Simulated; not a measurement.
# Ti$_{2}$B$_{2}$: single-point calculation

Ti$_{2}$B$_{2}$, computed with RKS PBE0-D4/def2-TZVP.

The geometry comes from this level: r2SCAN-D4/def2-SVP.

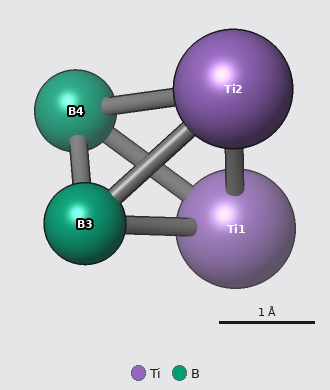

Fig. 1: The structure (ball-and-stick view, seen at a tilt; atoms are numbered from 1 in the order of the input). Sticks mark near contacts. Bond lengths as drawn: B–B 1.59 Å, B–Ti 2.12 Å and Ti–Ti 2.22 Å.

Input:
```yaml
crystal:
  periodic: [false, false, false]
  atoms:
    - {symbol: Ti, position_ang: [-0.661503, -0.646390, 1.018569]}
    - {symbol: Ti, position_ang: [-0.808305, -0.038891, -1.112654]}
    - {symbol: B, position_ang: [1.068758, -0.343396, -0.171783]}
    - {symbol: B, position_ang: [0.401050, 1.028677, 0.265868]}
basis:
  gaussian: {orbitals: def2-TZVP, initial_orbitals: start.molden}
hamiltonian: {xc: pbe0, dispersion: d4}
scf: {omitted_lower_state_checks: [starts]}
output: {orbitals: {seedname: orbitals}}
```

Run on 4 threads of Arm Neoverse V1, 95 GiB of memory available, shared host.

Launch command:
```bash
dft run in.yaml --threads 4 --pin off --events-out ev --progress --plain --max-ram 3916MiB
```

The program's output:
```
Functional definition: PBE0
  name "PBE0"
  cite "Adamo & Barone, J. Chem. Phys. 110, 6158 (1999) doi:10.1063/1.478522"
  cite "Perdew, Burke & Ernzerhof, Phys. Rev. Lett. 77, 3865 (1996) doi:10.1103/PhysRevLett.77.3865"
  parent pbe
  parameter a = 0.25
  parameter kappa = 0.804
  parameter beta = 0.06672455060314922
  exchange = (1 - a)*pbe_x(kappa = kappa, mu = beta*pi^2/3) + a*exact_x
  correlation = pbe_c(beta = beta)
these checks for a lower state are left out or cut short: starts
1270 factors; their error is unknown
mean field evaluation 1: about -47560.8847 eV, gradient 7.8e1 eV
mean field evaluation 2: about -47562.2938 eV, gradient 2.2e0 eV
mean field evaluation 4: about -47562.6014 eV, gradient 2.2e-1 eV
mean field evaluation 8: about -47562.6015 eV, gradient 2.1e-5 eV
mean field evaluation 16: about -47562.6015 eV, gradient 3.1e-5 eV
mean field -47562.60151076 eV, -1747.8933664312 hartree, gradient 2.1e-5 eV, S^2 0.000000; 0 other end points of the search recorded, 0 dependent functions left out
reference -47562.60153784 eV, -1747.8933674262 hartree; 27, 27 occupied and 125, 125 virtual orbitals, 1270 factors
Total energy: -47562.71161705 eV, -1747.8974127626 hartree
Checks for a lower state left out: starts
```

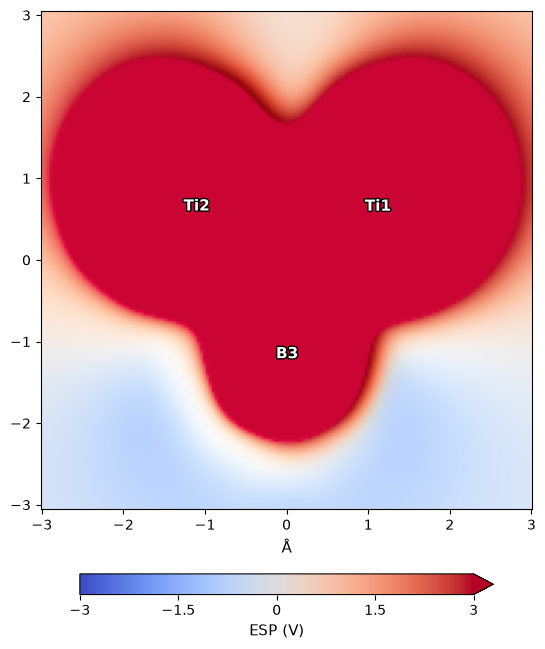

Fig. 2: Molecular electrostatic potential on the plane of atoms Ti1, B3 and Ti2. The section cuts through Ti and B sites.

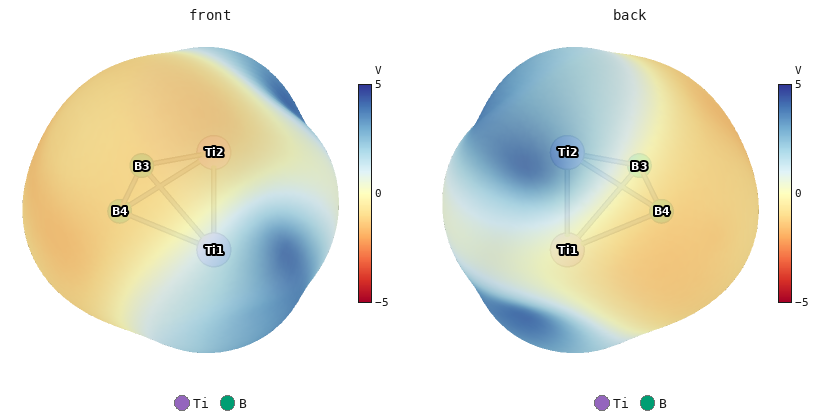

Fig. 3: The electrostatic potential painted on the density surface at 0.002 e/bohr³, seen at a tilt and from behind; red is negative and blue positive.

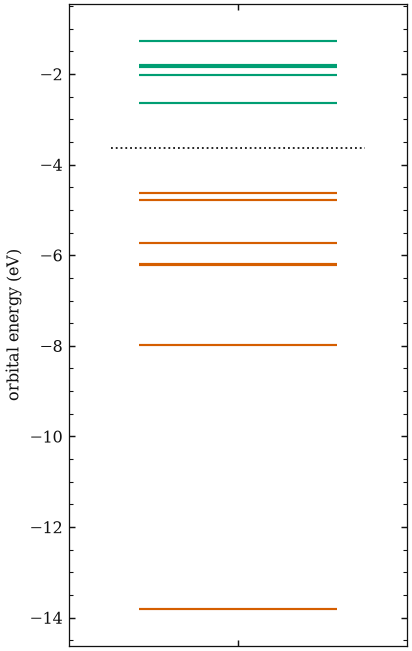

Fig. 4: Orbital energies near the frontier; the dotted line parts filled from empty levels, and levels within 0.02 eV of each other stand side by side. Highest filled −4.62 eV, lowest empty −2.65 eV, 1.97 eV apart.

Key numbers:

| quantity | value |
| --- | --- |
| outcome | converged |
| total energy | −47562.7116 eV |
| mean-field energy | −47562.6015 eV |
| dispersion energy | −0.1101 eV |
| SCF solution under orbital rotations | stable |
| HOMO | −4.62 eV |
| LUMO | −2.65 eV |
| wall time | 7.5 s (CPU time 28 s) |
| peak memory | 0.5 GiB |
